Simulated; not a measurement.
# C$_{2}$H$_{4}$F$_{2}$Ge: single-point calculation

The run: single-point calculation of C$_{2}$H$_{4}$F$_{2}$Ge, SMILES FC=[CH][GeH2][F]. Method and program: RKS r2SCAN-D4/def2-TZVPP.

The geometry comes from this level: PBE0-D4/def2-TZVP. Figures and captions count atoms from 1; the log counts them from 0 in places.

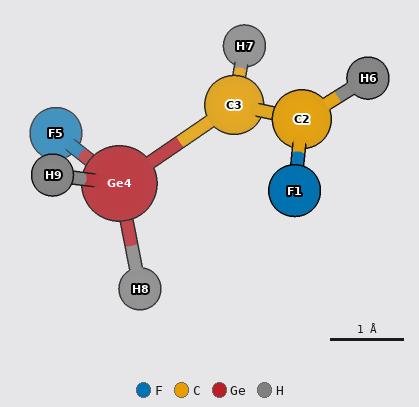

Fig. 1: The structure as given in the input (ball-and-stick view, seen at a tilt; atoms are numbered from 1 in the order of the input). Sticks mark near contacts. Bond lengths as drawn: C–C 1.32 Å, C–F 1.34 Å, C–Ge 1.93 Å, C–H 1.08 Å, F–Ge 1.74 Å and Ge–H 1.53 Å.

**Input**
```yaml
crystal:
  periodic: [false, false, false]
  atoms:
    - {symbol: F, position_ang: [1.031576, 0.540383, 1.789441]}
    - {symbol: C, position_ang: [1.416866, 0.550840, 0.504754]}
    - {symbol: C, position_ang: [0.605716, 0.163228, -0.458362]}
    - {symbol: Ge, position_ang: [-1.194247, -0.451679, -0.137000]}
    - {symbol: F, position_ang: [-1.805878, -0.821567, -1.728564]}
    - {symbol: H, position_ang: [2.436075, 0.906667, 0.397716]}
    - {symbol: H, position_ang: [0.978543, 0.195999, -1.475536]}
    - {symbol: H, position_ang: [-1.261093, -1.761620, 0.658334]}
    - {symbol: H, position_ang: [-2.119057, 0.631651, 0.432218]}
basis:
  gaussian: {orbitals: def2-TZVPP}
hamiltonian: {xc: r2scan, dispersion: d4}
output: {forces: true, orbitals: {seedname: orbitals}}
```

Launched with:
```bash
dft run in.yaml --threads 4 --pin off --events-out ev --progress --plain --max-ram 10444MiB
```

**The program's output**
```
Functional definition: r2SCAN
  name "r2SCAN"
  cite "Furness, Kaplan, Ning, Perdew & Sun, J. Phys. Chem. Lett. 11, 8208 (2020) doi:10.1021/acs.jpclett.0c02405"
  cite "Furness, Kaplan, Ning, Perdew & Sun, J. Phys. Chem. Lett. 11, 9248 (2020) doi:10.1021/acs.jpclett.0c03077"
  parent r2scan
  parameter k0 = 0.174
  parameter k1 = 0.065
  parameter a1 = 4.9479
  exchange = r2scan_x(k0 = k0, k1 = k1, a1 = a1)
  correlation = r2scan_c
1266 factors; their error is unknown
mean field evaluation 1: about -64083.1144 eV, gradient 6.5e1 eV
mean field evaluation 2: about -64071.3567 eV, gradient 1.0e2 eV
mean field evaluation 4: about -64090.7756 eV, gradient 6.4e0 eV
mean field evaluation 8: about -64090.8681 eV, gradient 2.8e-1 eV
mean field evaluation 16: about -64090.8424 eV, gradient 7.0e-4 eV
mean field -64090.84237094 eV, -2355.2950147988 hartree, gradient 4.3e-5 eV, S^2 0.000000; 0 other end points of the search recorded, 0 dependent functions left out
the calculation of the forces begins
reference -64090.84238126 eV, -2355.2950151781 hartree; 33, 33 occupied and 195, 195 virtual orbitals, 1266 factors
Total energy: -64090.88243235 eV, -2355.2964870285 hartree
Atom 0 at     1.031576     0.540383     1.789441 Å, force    -0.111448    -0.008227     0.324070 eV/Å
Atom 1 at     1.416866     0.550840     0.504754 Å, force     0.254649     0.070800    -0.213951 eV/Å
Atom 2 at     0.605716     0.163228    -0.458362 Å, force    -0.166193    -0.074710    -0.153177 eV/Å
Atom 3 at    -1.194247    -0.451679    -0.137000 Å, force    -0.002598     0.004680     0.056221 eV/Å
Atom 4 at    -1.805878    -0.821567    -1.728564 Å, force     0.000321    -0.000782    -0.007879 eV/Å
Atom 5 at     2.436075     0.906667     0.397716 Å, force     0.004254     0.004256     0.027548 eV/Å
Atom 6 at     0.978543     0.195999    -1.475536 Å, force    -0.004010    -0.001150     0.006850 eV/Å
Atom 7 at    -1.261093    -1.761620     0.658334 Å, force    -0.001114     0.040334    -0.023439 eV/Å
Atom 8 at    -2.119057     0.631651     0.432218 Å, force     0.026138    -0.035202    -0.016242 eV/Å
Dipole moment:     0.361079     0.143904     0.161965 e Å
```

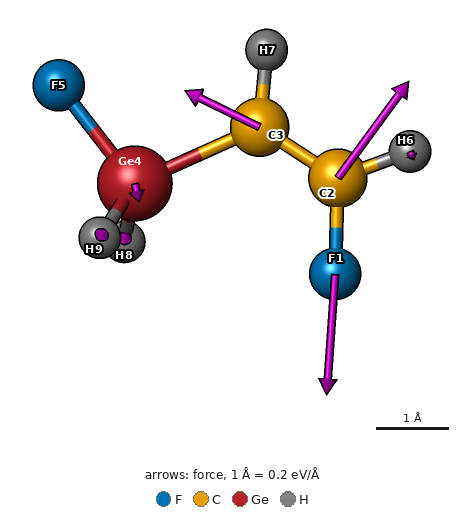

Fig. 2: Forces on the atoms as pink arrows (ball-and-stick view, seen on its broad side; atoms are numbered from 1 in the order of the input); the smallest are left out. The largest act on F1 (0.34 eV/Å); C2 (0.34 eV/Å); C3 (0.24 eV/Å). The geometry is not a stationary point of this energy.

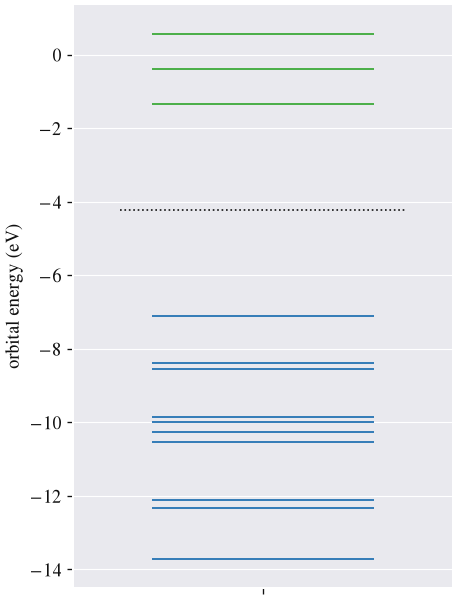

Fig. 3: Orbital energies near the frontier; the dotted line parts filled from empty levels, and levels within 0.02 eV of each other stand side by side. Highest filled −7.11 eV, lowest empty −1.34 eV, 5.77 eV apart.

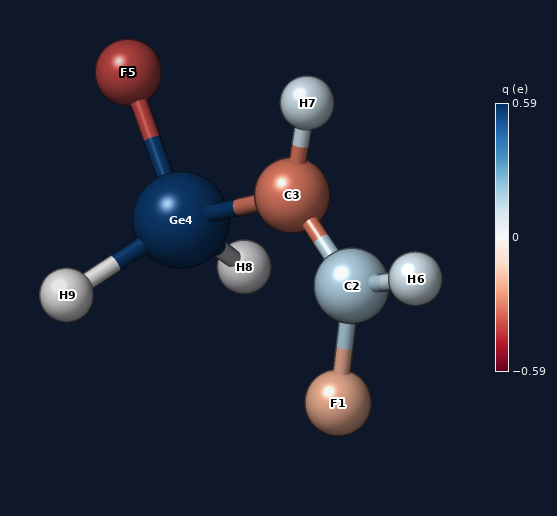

Fig. 4: Mulliken charges, as the colour of each atom (ball-and-stick view, seen at a tilt; atoms are numbered from 1 in the order of the input). By element: F −0.39 to −0.20, C −0.31 to +0.16, Ge +0.56 and H −0.02 to +0.11 e.

**Summary**

```json
{"quantity": "outcome", "value": "converged"}
{"quantity": "total energy", "value": "−64090.8824 eV"}
{"quantity": "mean-field energy", "value": "−64090.8424 eV"}
{"quantity": "dispersion energy", "value": "−0.0401 eV"}
{"quantity": "SCF solution under orbital rotations", "value": "stable"}
{"quantity": "HOMO", "value": "−7.11 eV"}
{"quantity": "LUMO", "value": "−1.34 eV"}
{"quantity": "largest force (length of the vector)", "value": "0.343 eV/Å"}
{"quantity": "dipole moment", "value": "2.02 D"}
{"quantity": "hardware", "value": "4 threads of Arm Neoverse V1, 23 GiB of memory available, shared host"}
{"quantity": "wall time", "value": "4.7 s (CPU time 17 s)"}
{"quantity": "peak memory", "value": "0.3 GiB"}
```
